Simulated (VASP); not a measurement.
## Run report: Si, geometry relaxation (part 1 of 2)

System: Si (2 atoms in the cell).
Method: Kohn-Sham DFT of a periodic cell, PBE, VASP PAW PBE potentials, recommended, no spin polarisation (VASP 6.6.1).

The structure derives from an entry of the Crystallography Open Database.

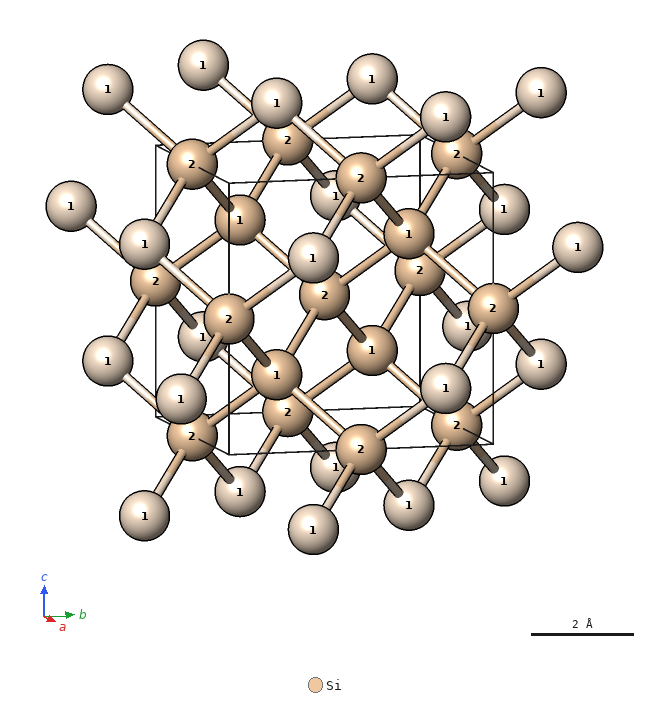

**Figure 1.** The starting structure (ball-and-stick view of the cell 4 times as large as that of the calculation, set on its symmetry axes, seen slightly off an axis; neighbours outside the cell are drawn fainter; atoms are numbered from 1 in the order of the input). An atom can appear more than once, as a periodic image. Near neighbours in the periodic cell (some may lie outside the picture): Si has 4 Si at 2.35 Å.

INCAR
```
SYSTEM = Si
PREC = Accurate
ENCUT = 200
EDIFF = 1E-7
ISMEAR = 0
SIGMA = 0.02
LREAL = .FALSE.
LASPH = .TRUE.
NELM = 60
ALGO = Normal
ISIF = 3
LWAVE = .FALSE.
LCHARG = .FALSE.
GGA = PE
IBRION = 2
NSW = 80
EDIFFG = -0.002
```

KPOINTS
```
regular mesh
0
G
  10 10 10
  0 0 0
```

POSCAR
```
Si
1.0
    0.0000000000      2.7135600000      2.7135600000
    2.7135600000      0.0000000000      2.7135600000
    2.7135600000      2.7135600000      0.0000000000
Si
2
Direct
    0.7500000000      0.7500000000      0.7500000000
    0.5000000000      0.5000000000      0.5000000000
```

Command:
```bash
cat potpaw_PBE.64/Si/POTCAR > POTCAR
mpirun -np 1 vasp_std > vasp.out
```

OSZICAR
```
N       E                     dE             d eps       ncg     rms          rms(c)
DAV:   1    -0.140217458302E+01   -0.14022E+01   -0.20151E+03   752   0.373E+02
DAV:   2    -0.108915232795E+02   -0.94893E+01   -0.90743E+01  1184   0.557E+01
DAV:   3    -0.109762247805E+02   -0.84702E-01   -0.84702E-01   944   0.677E+00
DAV:   4    -0.109764428025E+02   -0.21802E-03   -0.21802E-03  1232   0.341E-01
DAV:   5    -0.109764428428E+02   -0.40245E-07   -0.40242E-07   912   0.473E-03    0.613E+00
DAV:   6    -0.108516443498E+02    0.12480E+00   -0.81042E-02   880   0.147E+00    0.377E+00
DAV:   7    -0.107950135333E+02    0.56631E-01   -0.15555E-01   968   0.218E+00    0.194E-01
DAV:   8    -0.107958983428E+02   -0.88481E-03   -0.35189E-03   832   0.423E-01    0.704E-02
DAV:   9    -0.107961173841E+02   -0.21904E-03   -0.21251E-04  1048   0.111E-01    0.611E-02
DAV:  10    -0.107961423779E+02   -0.24994E-04   -0.27872E-05   904   0.393E-02    0.902E-03
DAV:  11    -0.107961420182E+02    0.35965E-06   -0.63771E-07  1088   0.515E-03    0.235E-03
DAV:  12    -0.107961423297E+02   -0.31149E-06   -0.47374E-07   840   0.539E-03    0.657E-04
DAV:  13    -0.107961423351E+02   -0.53965E-08   -0.12885E-09   512   0.301E-04
   1 F= -.10796142E+02 E0= -.10796142E+02  d E =-.107961E+02
       N       E                     dE             d eps       ncg     rms          rms(c)
DAV:   1    -0.108061973049E+02   -0.10055E-01   -0.27411E-01   952   0.290E+00    0.488E-01
DAV:   2    -0.108014999342E+02    0.46974E-02   -0.36558E-03   896   0.375E-01    0.281E-01
DAV:   3    -0.107990951676E+02    0.24048E-02   -0.49364E-03   872   0.353E-01    0.106E-01
DAV:   4    -0.107990958968E+02   -0.72925E-06   -0.37988E-05  1024   0.522E-02    0.976E-02
DAV:   5    -0.107990817583E+02    0.14139E-04   -0.14009E-05   856   0.253E-02    0.313E-02
DAV:   6    -0.107990822430E+02   -0.48473E-06   -0.12144E-07  1000   0.290E-03    0.152E-02
DAV:   7    -0.107990824780E+02   -0.23497E-06   -0.25896E-07   872   0.439E-03    0.456E-03
DAV:   8    -0.107990824546E+02    0.23413E-07   -0.23914E-08   496   0.115E-03
   2 F= -.10799082E+02 E0= -.10799082E+02  d E =-.294012E-02
       N       E                     dE             d eps       ncg     rms          rms(c)
DAV:   1    -0.108025643158E+02   -0.34818E-02   -0.45492E-02   912   0.119E+00    0.200E-01
DAV:   2    -0.108018094911E+02    0.75482E-03   -0.60452E-04   936   0.153E-01    0.114E-01
DAV:   3    -0.108014165529E+02    0.39294E-03   -0.80687E-04   888   0.143E-01    0.440E-02
DAV:   4    -0.108014174458E+02   -0.89297E-06   -0.60969E-06  1032   0.209E-02    0.410E-02
DAV:   5    -0.108014198528E+02   -0.24070E-05   -0.22901E-06   840   0.103E-02    0.143E-02
DAV:   6    -0.108014197002E+02    0.15261E-06   -0.19525E-08   736   0.120E-03    0.670E-03
DAV:   7    -0.108014197644E+02   -0.64199E-07   -0.39504E-08   480   0.176E-03
   3 F= -.10801420E+02 E0= -.10801420E+02  d E =-.527743E-02
```

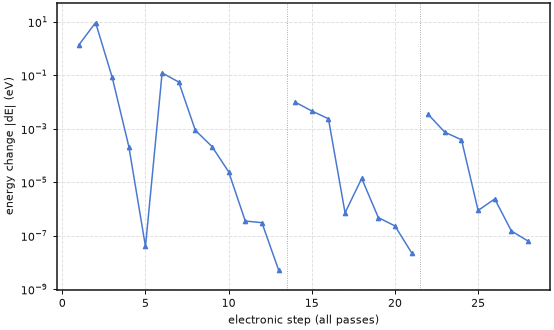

**Figure 2.** Convergence of the self-consistent field: energy change |dE| against the electronic step. Each stretch between dotted lines is the SCF of one geometry step of a relaxation. The 3 ionic steps take 7 to 13 electronic steps each. The density is held fixed in the first few steps, and dE rises again when its update begins.

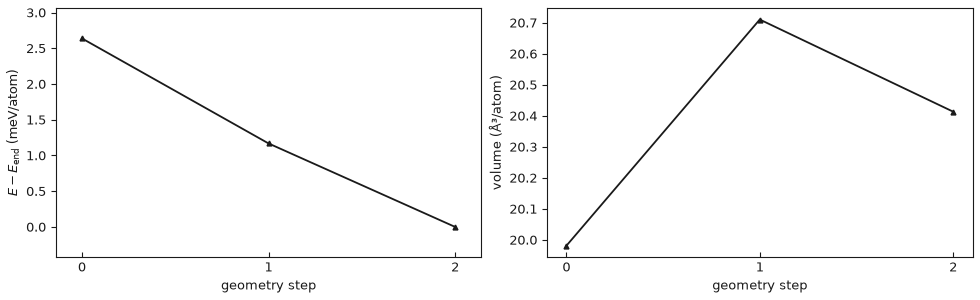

**Figure 3.** Progress of the relaxation, step by step (steps are counted from 0).

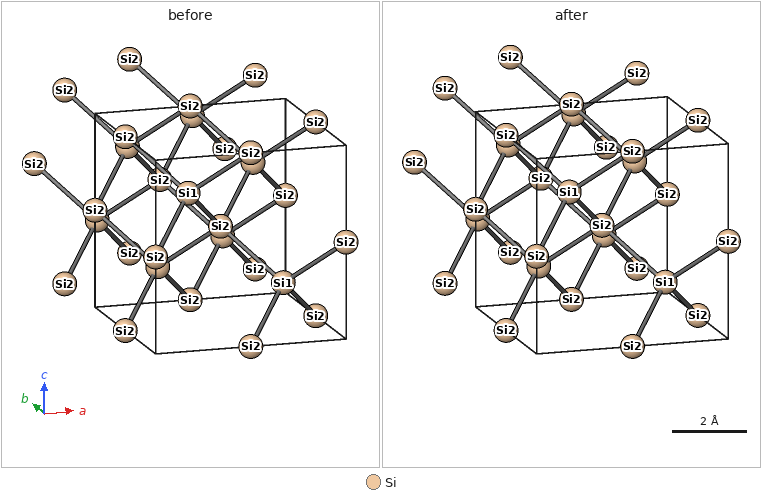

**Figure 4.** Before (left) and after (right) the relaxation, at one scale (ball-and-stick view of the cell 4 times as large as that of the calculation, set on its symmetry axes, repeated 1 × 2 × 1, seen slightly off an axis). After 2 geometry steps the energy has fallen by 2.6 meV per atom. All forces vanish by symmetry, so only the cell relaxes. No atom moves by more than 0.005 Å relative to the cell. The volume changes by +2.2 %, with a = b = c 5.427 → 5.466 Å (+0.7 %). Among the contacts that change: Si1–Si2 2.350 → 2.367 Å. The space group stays Fd-3m (No. 227). (Atoms are counted from 1 in the order of the input.)

Parts of OUTCAR
```
SYSTEM = Si
   PREC = Accurate
   ENCUT = 200
   EDIFF = 1E-7
   ISMEAR = 0
   LREAL = .FALSE.
   LASPH = .TRUE.
   NELM = 60
   ISIF = 3
   GGA = PE
   IBRION = 2
   NSW = 80
   EDIFFG = -0.002

 ion  position               nearest neighbor table
   1  0.750  0.750  0.750-   2 2.35   2 2.35   2 2.35   2 2.35
   2  0.500  0.500  0.500-   1 2.35   1 2.35   1 2.35   1 2.35

  LATTYP: Found a face centered cubic cell.
 ALAT       =     5.4271200000

  Lattice vectors:

 A1 = (   0.0000000000,   2.7135600000,   2.7135600000)
 A2 = (   2.7135600000,   0.0000000000,   2.7135600000)
 A3 = (   2.7135600000,   2.7135600000,   0.0000000000)

Analysis of symmetry for initial positions (statically):
=====================================================================
 Subroutine PRICEL returns:
 Original cell was already a primitive cell.

 Routine SETGRP: Setting up the symmetry group for a
 face centered cubic supercell.

 Subroutine GETGRP returns: Found 48 space group operations
 (whereof 24 operations were pure point group operations)
 out of a pool of 48 trial point group operations.

The static configuration has the point symmetry T_d .
 The point group associated with its full space group is O_h .

Analysis of symmetry for dynamics (positions and initial velocities):
=====================================================================
 Subroutine PRICEL returns:
 Original cell was already a primitive cell.

 Routine SETGRP: Setting up the symmetry group for a
 face centered cubic supercell.

 Subroutine GETGRP returns: Found 48 space group operations
 (whereof 24 operations were pure point group operations)
 out of a pool of 48 trial point group operations.

The dynamic configuration has the point symmetry T_d .
 The point group associated with its full space group is O_h .

 Subroutine INISYM returns: Found 48 space group operations
 (whereof 24 operations are pure point group operations),
 and found     1 'primitive' translations

----------------------------------------------------------------------------------------

                                     Primitive cell

  volume of cell :      39.9621

  direct lattice vectors                    reciprocal lattice vectors
     0.000000000  2.713560000  2.713560000    -0.184259792  0.184259792  0.184259792
     2.713560000  0.000000000  2.713560000     0.184259792 -0.184259792  0.184259792
     2.713560000  2.713560000  0.000000000     0.184259792  0.184259792 -0.184259792

  length of vectors
     3.837553354  3.837553354  3.837553354     0.319147321  0.319147321  0.319147321

  position of ions in fractional coordinates (direct lattice)
     0.750000000  0.750000000  0.750000000
     0.500000000  0.500000000  0.500000000

  ion indices of the primitive-cell ions
   primitive index   ion index
                 1           1
                 2           2

----------------------------------------------------------------------------------------

 KPOINTS: regular mesh

Automatic generation of k-mesh.
 Grid dimensions read from file:
 generate k-points for:   10   10   10

 Generating k-lattice:

  Cartesian coordinates                     Fractional coordinates (reciprocal lattice)
    -0.018425979  0.018425979  0.018425979     0.100000000  0.000000000  0.000000000
     0.018425979 -0.018425979  0.018425979     0.000000000  0.100000000  0.000000000
     0.018425979  0.018425979 -0.018425979     0.000000000  0.000000000  0.100000000

  Length of vectors
     0.031914732  0.031914732  0.031914732

  Shift w.r.t. Gamma in fractional coordinates (k-lattice)
     0.000000000  0.000000000  0.000000000

 Subroutine IBZKPT returns following result:
 ===========================================

 Found     47 irreducible k-points:

 Following reciprocal coordinates:
            Coordinates               Weight
  0.000000  0.000000  0.000000      1.000000
  0.100000  0.000000  0.000000      8.000000
  0.200000  0.000000  0.000000      8.000000
  0.300000  0.000000  0.000000      8.000000
  0.400000  0.000000  0.000000      8.000000
  0.500000  0.000000  0.000000      4.000000
  0.100000  0.100000  0.000000      6.000000
  0.200000  0.100000  0.000000     24.000000
  0.300000  0.100000  0.000000     24.000000
  0.400000  0.100000  0.000000     24.000000
  0.500000  0.100000  0.000000     24.000000
 -0.400000  0.100000  0.000000     24.000000
 -0.300000  0.100000  0.000000     24.000000
 -0.200000  0.100000  0.000000     24.000000
 -0.100000  0.100000  0.000000     12.000000
  0.200000  0.200000  0.000000      6.000000
  0.300000  0.200000  0.000000     24.000000
  0.400000  0.200000  0.000000     24.000000
  0.500000  0.200000  0.000000     24.000000
 -0.400000  0.200000  0.000000     24.000000
 -0.300000  0.200000  0.000000     24.000000
 -0.200000  0.200000  0.000000     12.000000
  0.300000  0.300000  0.000000      6.000000
  0.400000  0.300000  0.000000     24.000000
 [... further k-points ...]
```

Cost: the PBE cell relaxation behind this (2 atoms in its input) took 7 s of wall time on one MPI rank of Intel Xeon Platinum 8488C (Sapphire Rapids). The host was shared with other jobs, which can slow a run.
